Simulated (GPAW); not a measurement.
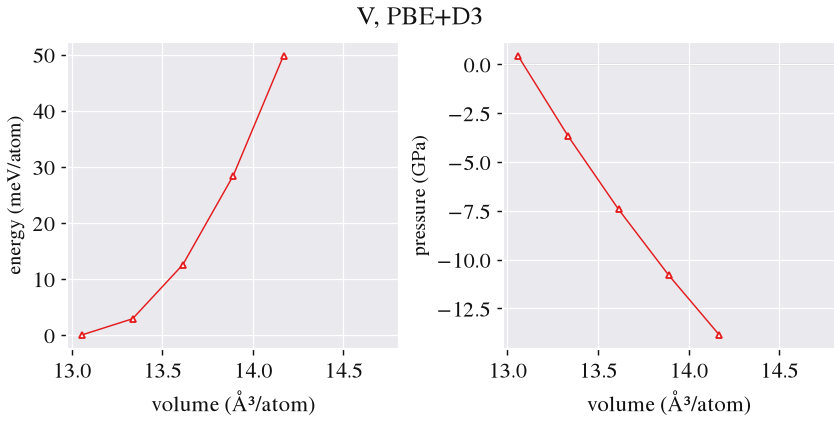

The figure shows the energy and pressure against volume for V, space group Im-3m (No. 229).

Cell as given: a = 2.623 Å, b = 2.623 Å, c = 2.623 Å, α = 109.47°, β = 109.47°, γ = 109.47°; 1 atom.

Calculation (GPAW 26.7.0): PAW DFT in plane waves, on a grid or in atomic orbitals, collinear spins; energies at scaled volumes of the given cell, shape and fractions fixed, counted from the fit's minimum, third-order Birch-Murnaghan fit. Level: PBE with D3, collinear spin.

- k mesh: 10×10×10
- occupations: Fermi–Dirac
- smearing width: 0.05 eV
- potentials: GPAW PAW data sets (gpaw data 1.2.1)
- wave cutoff: 600 eV
- program settings: basis pw

The points at volume 14.45 Å³/atom and 14.72 Å³/atom are left out of the plot. What values does the calculation give there?

```tsv
volume (Å³/atom)	energy (meV/atom)	pressure (GPa)
14.45	76	-16.59
14.72	107	-19.04
```

Note: the fit and the printed pressures don't fully agree, or the minimum lies near the end of the range.

Run time: a run of the PBE+D3 equation of state behind this needed 1.8 min of wall time on one thread of Intel Xeon Platinum 8488C (Sapphire Rapids). The host was shared with other jobs.
